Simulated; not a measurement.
**Atomic calculation for Db²⁺**

The Db²⁺ ion in the configuration [Rn] 5f14 6d2 7s1 (6d3/2: 2). Computed at this level: Dirac Kohn-Sham, BLYP, spin-unpolarised, spherical densities, point nucleus (the in-house radial solver).

## Summary

- outcome: converged
- total energy: −39793.8328 hartree
- kinetic energy: 53911.4734 hartree
- electron–nucleus energy: −107502.9796 hartree
- Hartree energy: 14417.3517 hartree
- exchange–correlation energy: −619.678228 hartree
- radius at density 0.001 e/bohr³: 4.10 bohr
- SCF iterations: 15
- hardware: 1 CPU thread, shared host

## Input
```
Z 105
configuration [Rn] 5f14 6d2 7s1
relativity Dirac
functional b88,lyp
spin unpolarised
j_filling energy
nucleus point
c 137.035999084
```

Energies in input and log are in hartree, lengths in bohr.

## Log
```
1s1/2   1   2.0000       -5947.64954810
2s1/2   1   2.0000       -1172.33647112
2p1/2   1   2.0000       -1133.85039519
2p3/2   1   4.0000        -854.73213263
3s1/2   1   2.0000        -308.32803820
3p1/2   1   2.0000        -291.10285711
3p3/2   1   4.0000        -224.58892825
3d3/2   1   4.0000        -199.32463452
3d5/2   1   6.0000        -187.12874472
4s1/2   1   2.0000         -84.96025050
4p1/2   1   2.0000         -76.96535086
4p3/2   1   4.0000         -58.51732789
4d3/2   1   4.0000         -46.48132551
4d5/2   1   6.0000         -43.32546139
4f5/2   1   6.0000         -27.47207440
4f7/2   1   8.0000         -26.57087189
5s1/2   1   2.0000         -20.82991843
5p1/2   1   2.0000         -17.45167980
5p3/2   1   4.0000         -12.45957993
5d3/2   1   4.0000          -7.66341732
5d5/2   1   6.0000          -6.93920813
5f5/2   1   6.0000          -1.52828142
5f7/2   1   8.0000          -1.40574841
6s1/2   1   2.0000          -3.69409064
6p1/2   1   2.0000          -2.62954658
6p3/2   1   4.0000          -1.78961741
6d3/2   1   2.0000          -0.70482546
6d5/2   1   0.0000          -0.65130618
7s1/2   1   1.0000          -0.75558371
Etot -39793.832788150554
Ekin 53911.47336275184
Encl -107502.97963480912
Eh 14417.351712081492
Exc -619.678228174773
err 1.0883125080082114e-08
it 15
```

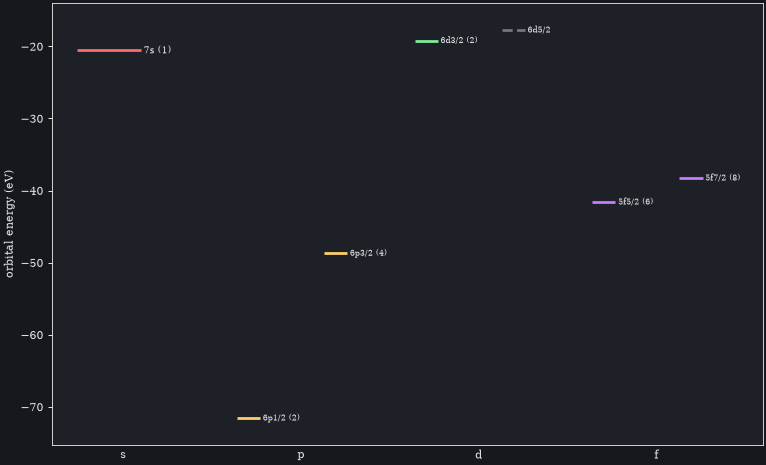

Figure 1. The outer levels are drawn by angular momentum (occupations in brackets, the lower j at the left of each column, empty levels dashed). The highest occupied level is 6d3/2 at −19.2 eV. The highest 4 occupied levels, from the top down, are 6d3/2 (−19.2 eV), 7s (−20.6 eV), 5f7/2 (−38.3 eV), 5f5/2 (−41.6 eV). The lowest empty level drawn is 6d5/2 at −17.7 eV. Spin-orbit splittings: 6d 1.46 eV, 5f 3.33 eV, 6p 22.9 eV.

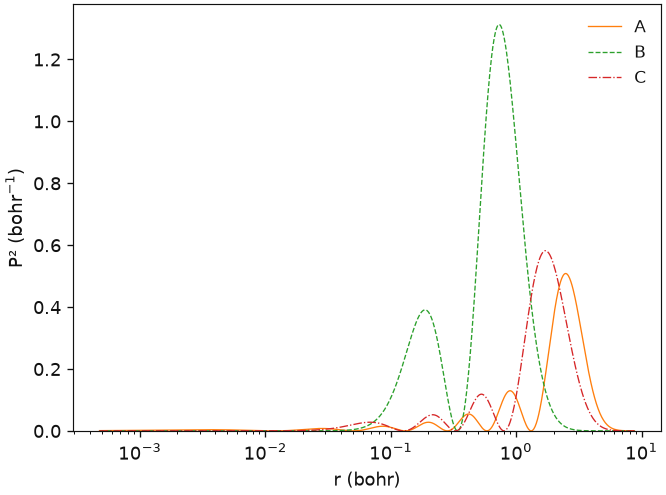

Figure 2. The radial probability densities P² (large components) of 7s, 5f7/2 and 6d3/2. A is 7s; B is 5f7/2; C is 6d3/2. 5f7/2: outer maximum at 0.731 bohr, ⟨r⟩ = 0.914 bohr, 1 node, eigenvalue −38.3 eV; 6d3/2: outer maximum at 1.71 bohr, ⟨r⟩ = 2.12 bohr, 3 nodes, eigenvalue −19.2 eV; 7s: outer maximum at 2.48 bohr, ⟨r⟩ = 2.78 bohr, 6 nodes, eigenvalue −20.6 eV.

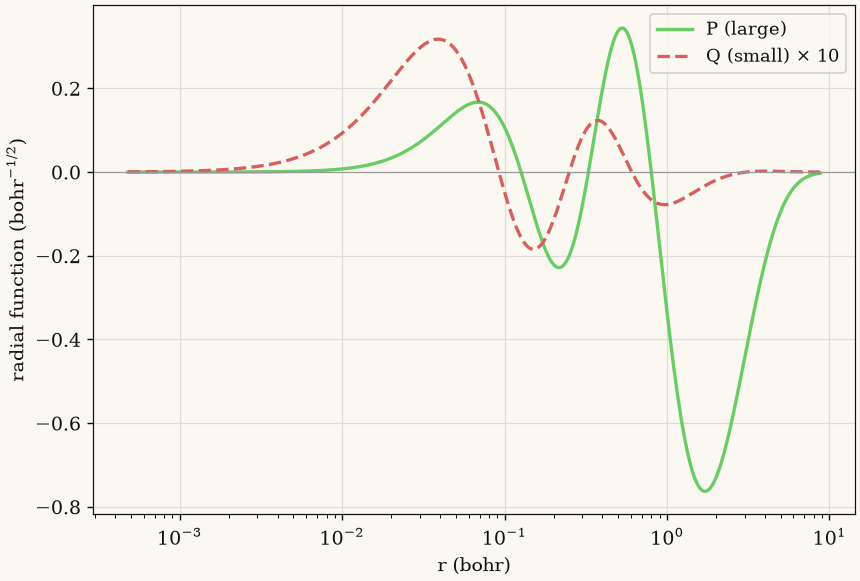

Figure 3. The large and small radial components of the 6d3/2 spinor. The spinor has κ = 2: the large component has l = 2 and 3 radial nodes (r = 0.126, 0.328 and 0.800 bohr), the small one has l = 1. The small component carries 0.013 % of the norm; ⟨r⟩ = 2.12 bohr and the eigenvalue is −19.2 eV.

Timing: the run behind this took 0.31 s of wall time on one thread (processor not recorded).
